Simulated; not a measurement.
**C₅HBCl₂F₆O₂: single points with varied inputs**

How do the results and run time of C₅HBCl₂F₆O₂ respond when the settings are drawn wide?

Program: an electronic-structure code, Gaussian basis. Level of theory: the settings change from run to run. These are calculated values, not measurements.

## 1. The relaxed structure

An earlier PBE0-D4 in a triple-zeta def2 set relaxation fixed the geometry.

SMILES `FC(F)(F)C1=CC(C(F)(F)F)=[O+][B-](Cl)(Cl)O1`, 17 atoms, charge 0, spin multiplicity 1.

Atoms are counted from 1 here; the program's logs count them from 0.

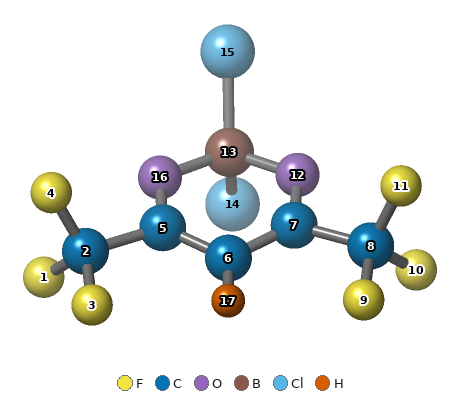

The structure; colours as in the key; atoms are numbered from 1 in the order of the file.

## 2. B3LYP5/def2-mTZVP

This run has a grid of angular degree 23, relativity set to none.

Input file in.yaml:

```yaml
crystal:
  periodic: [false, false, false]
  atoms:
    - {symbol: F, position_ang: [-2.746550, 2.078870, -0.181802]}
    - {symbol: C, position_ang: [-1.437231, 2.230989, -0.045392]}
    - {symbol: F, position_ang: [-1.190539, 2.730603, 1.162363]}
    - {symbol: F, position_ang: [-1.005792, 3.092972, -0.956897]}
    - {symbol: C, position_ang: [-0.734309, 0.885541, -0.230639]}
    - {symbol: C, position_ang: [0.084511, 0.352255, 0.747060]}
    - {symbol: C, position_ang: [0.783220, -0.784149, 0.384801]}
    - {symbol: C, position_ang: [1.855768, -1.391753, 1.289867]}
    - {symbol: F, position_ang: [1.943467, -0.720499, 2.434772]}
    - {symbol: F, position_ang: [1.556415, -2.653928, 1.560400]}
    - {symbol: F, position_ang: [3.034134, -1.348635, 0.681940]}
    - {symbol: O, position_ang: [0.639494, -1.396369, -0.714004]}
    - {symbol: B, position_ang: [-0.466513, -1.046312, -1.689153]}
    - {symbol: Cl, position_ang: [-1.840906, -2.184199, -1.387414]}
    - {symbol: Cl, position_ang: [0.212627, -1.041189, -3.349067]}
    - {symbol: O, position_ang: [-0.948942, 0.351574, -1.358364]}
    - {symbol: H, position_ang: [0.242048, 0.843929, 1.691628]}
basis:
  gaussian: {orbitals: def2-mTZVP, final_grid: {core_spheres: 8, valence_spheres: 7, degree: 23}}
hamiltonian: {xc: {name: B3LYP5}, pseudopotentials: {relativity: none}}
output: {forces: true}
```

Started as:

```
$ dft run in.yaml --threads 11 --pin off --events-out ev --progress --plain --max-ram 110592MiB --backend cuda --devices 0, --max-vram 75GiB
```

The program printed (excerpt; [...] marks lines left out):

```text
Functional definition: B3LYP5
  name "B3LYP5"
  cite "Stephens, Devlin, Chabalowski & Frisch, J. Phys. Chem. 98, 11623 (1994) doi:10.1021/j100096a001"
  cite "Becke, Phys. Rev. A 38, 3098 (1988) doi:10.1103/PhysRevA.38.3098"
  cite "Lee, Yang & Parr, Phys. Rev. B 37, 785 (1988) doi:10.1103/PhysRevB.37.785"
  cite "Vosko, Wilk & Nusair, Can. J. Phys. 58, 1200 (1980) doi:10.1139/p80-159"
[...]
2758 factors; their error is unknown
[...]
mean field -51318.08168980 eV, -1885.9047174552 hartree, gradient 1.4e-5 eV, S^2 0.000000; 0 other end points of the search recorded, 0 dependent functions left out
[...]
reference -51318.08202518 eV, -1885.9047297800 hartree; 70, 70 occupied and 253, 253 virtual orbitals, 2758 factors
Total energy: -51318.08202518 eV, -1885.9047297800 hartree
Atom 0 at    -2.746550     2.078870    -0.181802 Å, force    -0.726300    -0.058793    -0.067959 eV/Å
Atom 1 at    -1.437231     2.230989    -0.045392 Å, force     0.207591    -0.425618    -0.073924 eV/Å
Atom 2 at    -1.190539     2.730603     1.162363 Å, force     0.125651     0.291713     0.660523 eV/Å
Atom 3 at    -1.005792     3.092972    -0.956897 Å, force     0.225986     0.492712    -0.488176 eV/Å
Atom 4 at    -0.734309     0.885541    -0.230639 Å, force     0.055144     0.273511     0.451422 eV/Å
Atom 5 at     0.084511     0.352255     0.747060 Å, force     0.021972     0.066755     0.122961 eV/Å
Atom 6 at     0.783220    -0.784149     0.384801 Å, force     0.106409     0.216008     0.474050 eV/Å
Atom 7 at     1.855768    -1.391753     1.289867 Å, force    -0.337402     0.173484    -0.294985 eV/Å
Atom 8 at     1.943467    -0.720499     2.434772 Å, force     0.063670     0.359007     0.637401 eV/Å
Atom 9 at     1.556415    -2.653928     1.560400 Å, force    -0.145726    -0.699250     0.166582 eV/Å
Atom 10 at     3.034134    -1.348635     0.681940 Å, force     0.660762     0.017938    -0.313289 eV/Å
Atom 11 at     0.639494    -1.396369    -0.714004 Å, force     0.002418    -0.291311    -0.409302 eV/Å
Atom 12 at    -0.466513    -1.046312    -1.689153 Å, force     0.064028     0.066926     0.028433 eV/Å
Atom 13 at    -1.840906    -2.184199    -1.387414 Å, force    -0.382218    -0.324177     0.062481 eV/Å
Atom 14 at     0.212627    -1.041189    -3.349067 Å, force     0.191409     0.000452    -0.471143 eV/Å
Atom 15 at    -0.948942     0.351574    -1.358364 Å, force    -0.129759    -0.145595    -0.461324 eV/Å
Atom 16 at     0.242048     0.843929     1.691628 Å, force    -0.003634    -0.013765    -0.023752 eV/Å
Dipole moment:     0.213467     0.473930     0.759815 e Å
```

Run time: 2 s. Hardware: 1 × H100 with 11 threads of AMD EPYC 7R13, shared host; peak host memory 1.1 GiB.

Largest force 0.734 eV/Å, dipole 4.42 D.

## 3. HF/def2-TZVPP

Set apart from the defaults: atoms shaken by 0.15 Å, high accuracy.

Input file in.yaml:

```yaml
crystal:
  periodic: [false, false, false]
  atoms:
    - {symbol: F, position_ang: [-2.837566, 2.261124, -0.157141]}
    - {symbol: C, position_ang: [-1.232861, 2.393189, -0.041248]}
    - {symbol: F, position_ang: [-1.090101, 2.638637, 1.257024]}
    - {symbol: F, position_ang: [-0.883416, 2.944191, -0.920253]}
    - {symbol: C, position_ang: [-0.727488, 1.080283, -0.326128]}
    - {symbol: C, position_ang: [0.254978, 0.278320, 0.735406]}
    - {symbol: C, position_ang: [0.713830, -0.630408, 0.285897]}
    - {symbol: C, position_ang: [1.879291, -1.223791, 1.508535]}
    - {symbol: F, position_ang: [1.900085, -1.016271, 2.330527]}
    - {symbol: F, position_ang: [1.538086, -2.764795, 1.643530]}
    - {symbol: F, position_ang: [3.168550, -1.282755, 0.462990]}
    - {symbol: O, position_ang: [0.621069, -1.521153, -0.750671]}
    - {symbol: B, position_ang: [-0.419382, -0.931617, -1.743636]}
    - {symbol: Cl, position_ang: [-1.756972, -2.348791, -1.414581]}
    - {symbol: Cl, position_ang: [0.113791, -0.859863, -3.685350]}
    - {symbol: O, position_ang: [-0.922213, 0.422861, -1.402504]}
    - {symbol: H, position_ang: [0.511769, 0.932044, 1.731961]}
basis:
  gaussian: {orbitals: def2-TZVPP}
hamiltonian: {xc: {name: HF}}
accuracy: high
output: {forces: true}
```

Launched as before.

The program printed (excerpt; [...] marks lines left out):

```text
Functional definition: HF
  name "HF"
  cite "Fock, Z. Phys. 61, 126 (1930) doi:10.1007/BF01340294"
  parent pbe
[...]
9322 factors; integrals over basis functions are off by at most 2.1e-7 eV
[...]
mean field -51145.38708970 eV, -1879.5583079579 hartree, gradient 1.6e-8 eV, S^2 0.000000; 0 other end points of the search recorded, 0 dependent functions left out
[...]
reference -51145.38708970 eV, -1879.5583079579 hartree; 70, 70 occupied and 462, 462 virtual orbitals, 9322 factors
Total energy: -51145.38708970 eV, -1879.5583079579 hartree
Atom 0 at    -2.837566     2.261124    -0.157141 Å, force     5.274600     0.519752     0.452298 eV/Å
Atom 1 at    -1.232861     2.393189    -0.041248 Å, force   -12.131474   -10.770916    12.564501 eV/Å
Atom 2 at    -1.090101     2.638637     1.257024 Å, force     0.451174     1.616822    -2.564791 eV/Å
[...]
Atom 7 at     1.879291    -1.223791     1.508535 Å, force    -5.515192   -31.465662  -106.584289 eV/Å
Atom 8 at     1.900085    -1.016271     2.330527 Å, force     5.655484    29.327070   101.550558 eV/Å
Atom 9 at     1.538086    -2.764795     1.643530 Å, force     0.594424     1.680710    -1.502991 eV/Å
Atom 10 at     3.168550    -1.282755     0.462990 Å, force    -2.522430     0.642940     3.872885 eV/Å
Atom 11 at     0.621069    -1.521153    -0.750671 Å, force    -1.184295     6.398865     0.780232 eV/Å
Atom 12 at    -0.419382    -0.931617    -1.743636 Å, force     0.656962    -4.530305    -0.814908 eV/Å
Atom 13 at    -1.756972    -2.348791    -1.414581 Å, force     0.387233     1.900850    -0.810768 eV/Å
Atom 14 at     0.113791    -0.859863    -3.685350 Å, force    -0.547407     0.097501     2.953813 eV/Å
Atom 15 at    -0.922213     0.422861    -1.402504 Å, force    -0.154683     3.742395     3.267874 eV/Å
Atom 16 at     0.511769     0.932044     1.731961 Å, force    -0.781121    -2.405172    -3.036559 eV/Å
Dipole moment:     0.211043     2.259334     1.573243 e Å
```

It took 8 s on 1 × H100 with 11 threads of AMD EPYC 7R13, shared host; peak host memory 2.4 GiB.

Largest force 111.269 eV/Å, dipole 13.26 D.

## 4. wB97X/aug-pcseg-2

This run has density fitting with cc-pVTZ-jkfit.

Input file in.yaml:

```yaml
crystal:
  periodic: [false, false, false]
  atoms:
    - {symbol: F, position_ang: [-2.746550, 2.078870, -0.181802]}
    - {symbol: C, position_ang: [-1.437231, 2.230989, -0.045392]}
    - {symbol: F, position_ang: [-1.190539, 2.730603, 1.162363]}
    - {symbol: F, position_ang: [-1.005792, 3.092972, -0.956897]}
    - {symbol: C, position_ang: [-0.734309, 0.885541, -0.230639]}
    - {symbol: C, position_ang: [0.084511, 0.352255, 0.747060]}
    - {symbol: C, position_ang: [0.783220, -0.784149, 0.384801]}
    - {symbol: C, position_ang: [1.855768, -1.391753, 1.289867]}
    - {symbol: F, position_ang: [1.943467, -0.720499, 2.434772]}
    - {symbol: F, position_ang: [1.556415, -2.653928, 1.560400]}
    - {symbol: F, position_ang: [3.034134, -1.348635, 0.681940]}
    - {symbol: O, position_ang: [0.639494, -1.396369, -0.714004]}
    - {symbol: B, position_ang: [-0.466513, -1.046312, -1.689153]}
    - {symbol: Cl, position_ang: [-1.840906, -2.184199, -1.387414]}
    - {symbol: Cl, position_ang: [0.212627, -1.041189, -3.349067]}
    - {symbol: O, position_ang: [-0.948942, 0.351574, -1.358364]}
    - {symbol: H, position_ang: [0.242048, 0.843929, 1.691628]}
basis:
  gaussian: {orbitals: aug-pcseg-2, fitting: {mean_field: cc-pVTZ-jkfit}}
hamiltonian: {xc: {name: wB97X}}
output: {forces: true}
```

Same command.

The program printed (excerpt; [...] marks lines left out):

```text
Functional definition: wB97X
  name "wB97X"
  cite "Chai & Head-Gordon, J. Chem. Phys. 128, 084106 (2008) doi:10.1063/1.2834918"
  cite "Becke, J. Chem. Phys. 107, 8554 (1997) doi:10.1063/1.475007"
[...]
  # The coefficients of nought are those of the uniform gas.
[...]
      + exact_x_lr(omega)
[...]
      + integral(e_c_pw_opposite_spin*poly(b97_u_opposite, 1, cos1, cos2, cos3, cos4))
1378 factors; integrals over basis functions are off by at most 9.4e-1 eV
1378 factors; integrals over basis functions are off by at most 7.3e-3 eV
[...]
mean field -51327.49472358 eV, -1886.2506400660 hartree, gradient 5.6e-5 eV, S^2 0.000000; 0 other end points of the search recorded, 0 dependent functions left out
[...]
reference -51327.49463684 eV, -1886.2506368785 hartree; 70, 70 occupied and 697, 697 virtual orbitals, 1378 factors
Total energy: -51327.49463684 eV, -1886.2506368785 hartree
[...]
Atom 7 at     1.855768    -1.391753     1.289867 Å, force    -0.007423    -0.015013    -0.016554 eV/Å
Atom 8 at     1.943467    -0.720499     2.434772 Å, force     0.013495     0.085445     0.147713 eV/Å
Atom 9 at     1.556415    -2.653928     1.560400 Å, force    -0.043155    -0.144794     0.031545 eV/Å
Atom 10 at     3.034134    -1.348635     0.681940 Å, force     0.136431     0.015079    -0.076872 eV/Å
Atom 11 at     0.639494    -1.396369    -0.714004 Å, force     0.114062     0.054036     0.147407 eV/Å
Atom 12 at    -0.466513    -1.046312    -1.689153 Å, force    -0.066660    -0.124459    -0.168598 eV/Å
Atom 13 at    -1.840906    -2.184199    -1.387414 Å, force    -0.075730    -0.062306     0.017273 eV/Å
Atom 14 at     0.212627    -1.041189    -3.349067 Å, force     0.028129    -0.010672    -0.098848 eV/Å
Atom 15 at    -0.948942     0.351574    -1.358364 Å, force     0.017644     0.160113     0.109785 eV/Å
Atom 16 at     0.242048     0.843929     1.691628 Å, force    -0.008211    -0.026330    -0.046783 eV/Å
Dipole moment:     0.235163     0.504180     0.788425 e Å
```

Run time: 4.1 s. Hardware: 1 × H100 with 11 threads of AMD EPYC 7R13, shared host; peak host memory 1.6 GiB.

Largest force 0.220 eV/Å, dipole 4.63 D.

## 5. HF/def2-TZVPP

This run has charge +1, multiplicity 2.

Edit in.yaml of step 4 so:

```diff
@@ -21,4 +21,6 @@
 basis:
-  gaussian: {orbitals: aug-pcseg-2, fitting: {mean_field: cc-pVTZ-jkfit}}
-hamiltonian: {xc: {name: wB97X}}
+  gaussian: {orbitals: def2-TZVPP}
+total_charge: 1
+magnetization: {spin_polarized: true, initial_magnetization: 1}
+hamiltonian: {xc: {name: HF}}
 output: {forces: true}
```

Launched as before.

The program printed (excerpt; [...] marks lines left out):

```text
Functional definition: HF
  name "HF"
  cite "Fock, Z. Phys. 61, 126 (1930) doi:10.1007/BF01340294"
  parent pbe
[...]
3725 factors; their error is unknown
[...]
mean field -51161.86174163 eV, -1880.1637402495 hartree, gradient 2.7e-6 eV, S^2 1.006387; 7 other end points of the search recorded, 0 dependent functions left out
[...]
reference -51161.86174163 eV, -1880.1637402495 hartree; 70, 69 occupied and 462, 463 virtual orbitals, 3725 factors
Total energy: -51161.86174163 eV, -1880.1637402495 hartree
Atom 0 at    -2.746550     2.078870    -0.181802 Å, force     1.797767    -0.095945     0.165413 eV/Å
Atom 1 at    -1.437231     2.230989    -0.045392 Å, force    -1.457389     2.525442     0.112808 eV/Å
Atom 2 at    -1.190539     2.730603     1.162363 Å, force    -0.096988    -0.902308    -1.413711 eV/Å
[...]
Atom 7 at     1.855768    -1.391753     1.289867 Å, force     2.070897    -1.355099     1.542750 eV/Å
Atom 8 at     1.943467    -0.720499     2.434772 Å, force    -0.366637    -0.601258    -1.523693 eV/Å
Atom 9 at     1.556415    -2.653928     1.560400 Å, force     0.135585     1.729033    -0.504913 eV/Å
Atom 10 at     3.034134    -1.348635     0.681940 Å, force    -1.708874     0.113340     0.583593 eV/Å
Atom 11 at     0.639494    -1.396369    -0.714004 Å, force    -0.065801     1.632617     2.560208 eV/Å
Atom 12 at    -0.466513    -1.046312    -1.689153 Å, force    -0.609231    -1.372427    -2.215032 eV/Å
Atom 13 at    -1.840906    -2.184199    -1.387414 Å, force     0.348722     0.400714     0.226472 eV/Å
Atom 14 at     0.212627    -1.041189    -3.349067 Å, force     0.014168     0.218208     0.556331 eV/Å
Atom 15 at    -0.948942     0.351574    -1.358364 Å, force     0.627676     0.869885     2.844177 eV/Å
Atom 16 at     0.242048     0.843929     1.691628 Å, force    -0.086599    -0.140207    -0.161578 eV/Å
Dipole moment:     0.188936     0.453811     0.765393 e Å
```

Run time: 20 s. Hardware: 1 × H100 with 11 threads of AMD EPYC 7R13, shared host; peak host memory 1.7 GiB.

Largest force 4.099 eV/Å, ⟨S²⟩ 1.006. The spin excess of 0.26 shows a contaminated determinant.

## 6. RPBE/cc-pVDZ

Set apart from the defaults: unrestricted orbitals.

Edit in.yaml of step 5 so:

```diff
@@ -21,6 +21,5 @@
 basis:
-  gaussian: {orbitals: def2-TZVPP}
-total_charge: 1
-magnetization: {spin_polarized: true, initial_magnetization: 1}
-hamiltonian: {xc: {name: HF}}
+  gaussian: {orbitals: cc-pVDZ}
+magnetization: {spin_polarized: true, initial_magnetization: 0}
+hamiltonian: {xc: {name: RPBE}}
 output: {forces: true}
```

Started as:

```
$ dft run in.yaml --threads 11 --pin off --events-out ev --progress --plain --max-ram 110592MiB --backend cpu
```

The program printed (excerpt; [...] marks lines left out):

```text
Functional definition: RPBE
  name "RPBE"
  cite "Hammer, Hansen & Nørskov, Phys. Rev. B 59, 7413 (1999) doi:10.1103/PhysRevB.59.7413"
  cite "Perdew, Burke & Ernzerhof, Phys. Rev. Lett. 77, 3865 (1996) doi:10.1103/PhysRevLett.77.3865"
[...]
2726 factors; their error is unknown
[...]
mean field -51318.42658352 eV, -1885.9173920656 hartree, gradient 2.6e-5 eV, S^2 0.000000; 0 other end points of the search recorded, 0 dependent functions left out
[...]
reference -51318.42661540 eV, -1885.9173932370 hartree; 70, 70 occupied and 167, 167 virtual orbitals, 2726 factors
Total energy: -51318.42661540 eV, -1885.9173932370 hartree
Atom 0 at    -2.746550     2.078870    -0.181802 Å, force    -1.540521    -0.187588    -0.176284 eV/Å
Atom 1 at    -1.437231     2.230989    -0.045392 Å, force     0.420227    -0.748941    -0.061118 eV/Å
[...]
Atom 7 at     1.855768    -1.391753     1.289867 Å, force    -0.607803     0.381598    -0.478006 eV/Å
Atom 8 at     1.943467    -0.720499     2.434772 Å, force     0.102841     0.794866     1.360989 eV/Å
Atom 9 at     1.556415    -2.653928     1.560400 Å, force    -0.355543    -1.492540     0.301675 eV/Å
Atom 10 at     3.034134    -1.348635     0.681940 Å, force     1.377877     0.040993    -0.727474 eV/Å
Atom 11 at     0.639494    -1.396369    -0.714004 Å, force     0.291562    -1.134735    -1.188170 eV/Å
Atom 12 at    -0.466513    -1.046312    -1.689153 Å, force    -0.046502    -0.089225    -0.122219 eV/Å
Atom 13 at    -1.840906    -2.184199    -1.387414 Å, force    -0.546940    -0.462499     0.093366 eV/Å
Atom 14 at     0.212627    -1.041189    -3.349067 Å, force     0.284743     0.006438    -0.684926 eV/Å
Atom 15 at    -0.948942     0.351574    -1.358364 Å, force    -0.599355    -0.153313    -1.547835 eV/Å
Atom 16 at     0.242048     0.843929     1.691628 Å, force     0.081020     0.251364     0.485749 eV/Å
Dipole moment:     0.219349     0.477994     0.756267 e Å
```

Wall time 3.2 s (11 threads of AMD EPYC 7R13, shared host); peak memory 0.64 GiB.

Largest force 1.669 eV/Å, dipole 4.42 D, ⟨S²⟩ 0.000.

## 7. wB97X-V/cc-pVTZ

This run has charge -1, multiplicity 2, the search for lower states set to light.

Edit in.yaml of step 6 so:

```diff
@@ -21,5 +21,6 @@
 basis:
-  gaussian: {orbitals: cc-pVDZ}
-magnetization: {spin_polarized: true, initial_magnetization: 0}
-hamiltonian: {xc: {name: RPBE}}
-output: {forces: true}
+  gaussian: {orbitals: cc-pVTZ}
+total_charge: -1
+magnetization: {spin_polarized: true, initial_magnetization: 1}
+hamiltonian: {xc: {name: wB97X-V}}
+scf: {lower_state_search: light}
```

Started as:

```
$ dft run in.yaml --threads 11 --pin off --events-out ev --progress --plain --max-ram 110592MiB --backend cuda --devices 0, --max-vram 75GiB
```

The program printed (excerpt; [...] marks lines left out):

```text
Functional definition: wB97X-V
  name "wB97X-V"
  cite "Mardirossian & Head-Gordon, Phys. Chem. Chem. Phys. 16, 9904 (2014) doi:10.1039/C3CP54374A"
  cite "Becke, J. Chem. Phys. 107, 8554 (1997) doi:10.1063/1.475007"
  cite "Vydrov & Van Voorhis, J. Chem. Phys. 133, 244103 (2010) doi:10.1063/1.3521275"
[...]
      + integral(e_c_pw_opposite_spin*poly(b97_u_opposite, cos0, cos1)) + vv10(b, c)
2878 factors; their error is unknown
549 factors; integrals over basis functions are off by at most 1.5e-5 eV
[...]
mean field -51322.89500627 eV, -1886.0816035728 hartree, gradient 3.2e-5 eV, S^2 0.785641; 0 other end points of the search recorded, 0 dependent functions left out
reference -51322.89500435 eV, -1886.0816035022 hartree; 71, 70 occupied and 431, 432 virtual orbitals, 2878 factors
Total energy: -51322.89500435 eV, -1886.0816035022 hartree
```

Wall time 3.9 s (1 × H100 with 11 threads of AMD EPYC 7R13, shared host); peak host memory 1.4 GiB.

⟨S²⟩ 0.786.

## 8. RPBE/def2-TZVPD

This run has D3(BJ) dispersion.

Edit in.yaml of step 7 so:

```diff
@@ -21,6 +21,3 @@
 basis:
-  gaussian: {orbitals: cc-pVTZ}
-total_charge: -1
-magnetization: {spin_polarized: true, initial_magnetization: 1}
-hamiltonian: {xc: {name: wB97X-V}}
-scf: {lower_state_search: light}
+  gaussian: {orbitals: def2-TZVPD}
+hamiltonian: {xc: {name: RPBE}, dispersion: d3bj}
```

Same command.

The program printed:

```text
Functional definition: RPBE
  name "RPBE"
  cite "Hammer, Hansen & Nørskov, Phys. Rev. B 59, 7413 (1999) doi:10.1103/PhysRevB.59.7413"
  cite "Perdew, Burke & Ernzerhof, Phys. Rev. Lett. 77, 3865 (1996) doi:10.1103/PhysRevLett.77.3865"
  parameter kappa = 0.804
  parameter beta = 0.06672455060314922
  exchange = rpbe_x(kappa = kappa, mu = beta*pi^2/3)
  correlation = pbe_c(beta = beta)
3196 factors; their error is unknown
mean field evaluation 1: about -51317.5323 eV, gradient 8.3e1 eV
mean field evaluation 2: about -51296.8281 eV, gradient 1.3e2 eV
mean field evaluation 4: about -51328.4589 eV, gradient 1.2e1 eV
mean field evaluation 8: about -51328.7685 eV, gradient 9.8e-2 eV
mean field evaluation 16: about -51328.7139 eV, gradient 3.8e-4 eV
mean field -51328.71386119 eV, -1886.2954425467 hartree, gradient 2.2e-5 eV, S^2 0.000000; 0 other end points of the search recorded, 0 dependent functions left out
reference -51328.71395822 eV, -1886.2954461127 hartree; 70, 70 occupied and 573, 573 virtual orbitals, 3196 factors
Total energy: -51331.29242313 eV, -1886.3902029504 hartree
```

It took 2.5 s on 1 × H100 with 11 threads of AMD EPYC 7R13, shared host; peak host memory 1.2 GiB.

(Part 1 of 2 ends here.)
